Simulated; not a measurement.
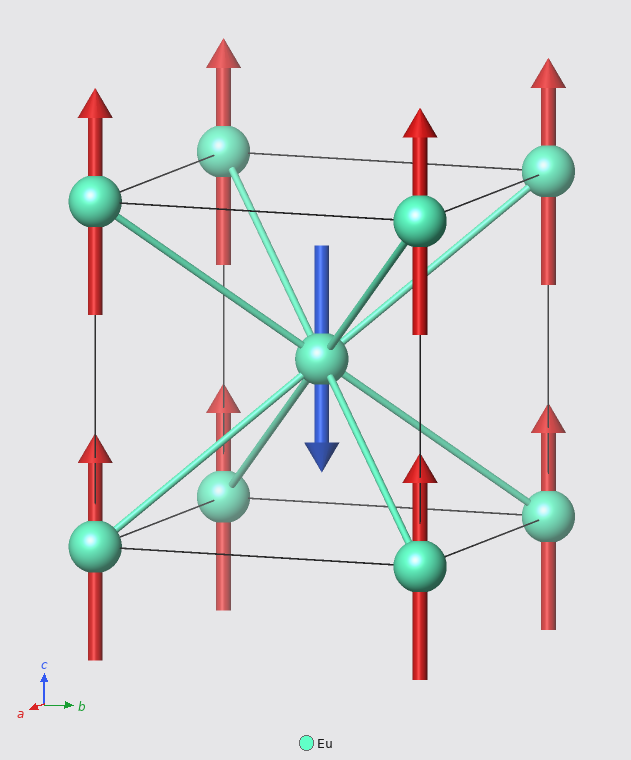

Drawn in the ball-and-stick manner and seen slightly off an axis. Thin lines show the simulation cell, with boundary atoms drawn in all their periodic places. Arrows are the site magnetic moments above 0.25 μB; longer means larger, and red and blue are up and down (without spin-orbit coupling the axis itself is arbitrary).

This is the state reached for Eu. Results below were computed with DFT, revPBE0, plane waves (420 eV) with PAW, scalar-relativistic; the settings were the zone sampled with 4×4×4 points, Fermi-Dirac smearing of 0.1 eV, collinear spins.

Which kind of magnetic order is this?

Answer. Antiferromagnetic (within this cell). Site moments: 1 Eu +7.0 μB and 1 Eu −7.0 μB. The net spin moment of the whole cell is 0.0 μB.

The structure was taken from a measured structure from the Crystallography Open Database. Earlier steps of the study may have refined or changed the cell and positions. A calculation with the program used it as input.

The run behind this (2 atoms in its input) took 15 s of wall time on 4 threads (processor not recorded). The program was a development build.
